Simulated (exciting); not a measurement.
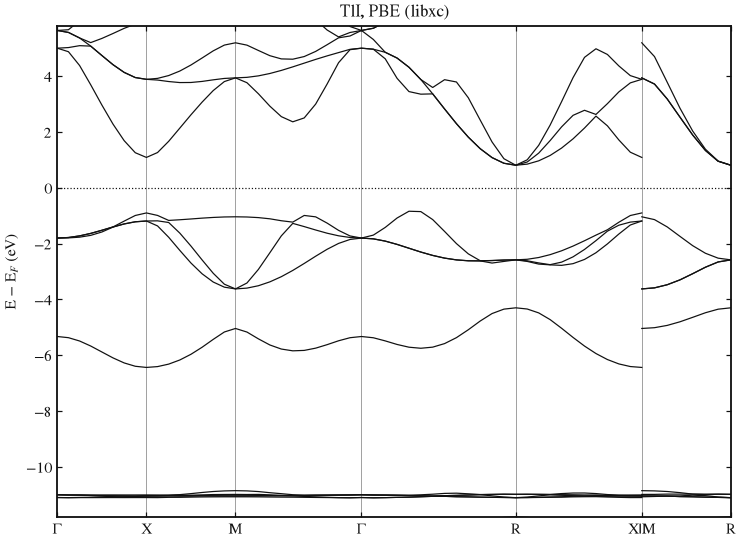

Band structure. Energies are counted from the Fermi level.

System: CsCl-type TlI, space group Pm-3m, 2 atoms in the cell.

```cif
data_structure
_symmetry_space_group_name_H-M 'P 1'
_symmetry_Int_Tables_number 1
_cell_length_a 4.1980
_cell_length_b 4.1980
_cell_length_c 4.1980
_cell_angle_alpha 90.000
_cell_angle_beta 90.000
_cell_angle_gamma 90.000
_cell_volume 73.98
loop_
_atom_site_label
_atom_site_type_symbol
_atom_site_fract_x
_atom_site_fract_y
_atom_site_fract_z
_atom_site_occupancy
Tl1 Tl 0.00000 0.00000 0.00000 1
I1 I 0.50000 0.50000 0.50000 1
```

Level of theory: PBE (libxc), all-electron LAPW+lo, shipped species files, valence relativity iora*, no spin polarisation, no spin-orbit coupling, 6×6×6 k mesh, Methfessel-Paxton smearing of 0.01 eV; code exciting sodium.

Metal, semiconductor or insulator, and what is the gap?

The material is gapped. The gap along this path is 1.65 eV and indirect, from the valence-band top between Γ and R to the conduction-band bottom at R; the smallest direct gap is 1.99 eV, at X. At X the top valence band lies only 0.06 eV lower.

What are the direct gaps at M, R and X?

The direct gaps are 4.98 eV at M, 3.39 eV at R and 1.99 eV at X.

Spin-orbit coupling is left out, which matters for Tl and I.

Run time: the exciting run behind this (2 atoms in its input) needed 74 s on one thread of Intel Xeon Platinum 8488C (Sapphire Rapids). The command was `OMP_NUM_THREADS=1 exciting_smp`. The host was shared with other jobs.
